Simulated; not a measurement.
# Which magnetic order has the lowest energy in PbCrO₃?

PbCrO₃, cubic, space group Pm3̄m (No. 221); a = 4.011 Å. Several collinear patterns were run to self-consistency, and a Heisenberg model was made from the exchange couplings of one of them. Level: PBEsol+U, with U = 3.5 eV on Cr d.

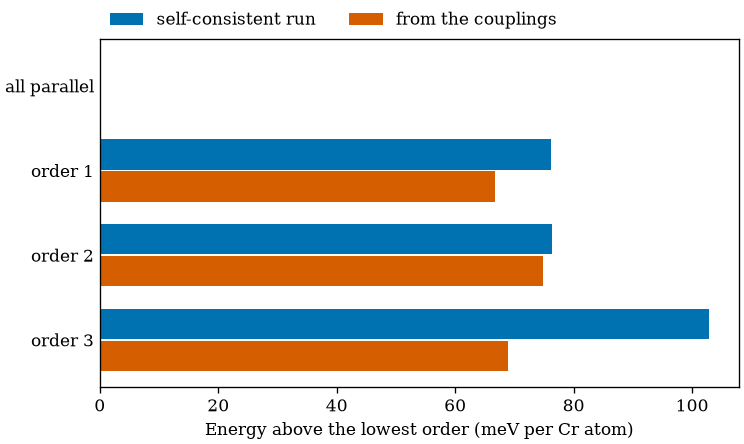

The table tells how many Cr neighbours at a given distance are antiparallel, for the strongest couplings that tell these orders apart (J in meV). Turning one neighbour from parallel to antiparallel adds 2J to the energy per atom. Other couplings, not listed, change the energies by up to 2.25 meV.

| order | of 6 at 4.01 Å (J = 3.62) | of 12 at 5.67 Å (J = 2.27) | of 8 at 6.95 Å (J = 1.45) | self-consistent (meV) | from couplings (meV) |
| --- | --- | --- | --- | --- | --- |
| all parallel | 0 | 0 | 0 | 0.00 | 0.00 |
| order 1 | 4 | 8 | 0 | 76.2 | 66.8 |
| order 2 | 2 | 8 | 8 | 76.3 | 74.8 |
| order 3 | 6 | 0 | 8 | 102.8 | 69.0 |

Of the four collinear orders, the one with all moments parallel is lowest. Order 3 costs the most, 102.8 meV. Other patterns weren't tried. The couplings, taken from small rotations in the lowest state, give these energies only roughly: they are off by up to 33.8 meV, and they swap order 2 and order 3. Real samples order antiferromagnetically below about 200 K (arXiv:2410.11649), possibly in a pattern that wasn't tried here. The cell is a computed one from the Materials Project, not a measured one.

Wall times of the underlying runs (PBEsol+U, spin-polarised, CrPbO3, cutoff 420 eV), all on 4 threads of Intel Xeon Platinum 8375C at 2.90GHz (Ice Lake), shared host:

| run | atoms | k-mesh | wall time |
| --- | --- | --- | --- |
| SCF | 5 | 8×8×8 | 3.7 s |
| SCF | 10 | 4×8×8 | 3.8 s |
| SCF | 10 | 8×8×4 | 6 s |
| SCF | 10 | 8×4×8 | 6.6 s |
| SCF, exchange couplings and bands, from a saved state | 5 | 8×8×8 | 37 s |

Each time is that of one step. Some steps read the files of earlier runs, which need not all be listed here.
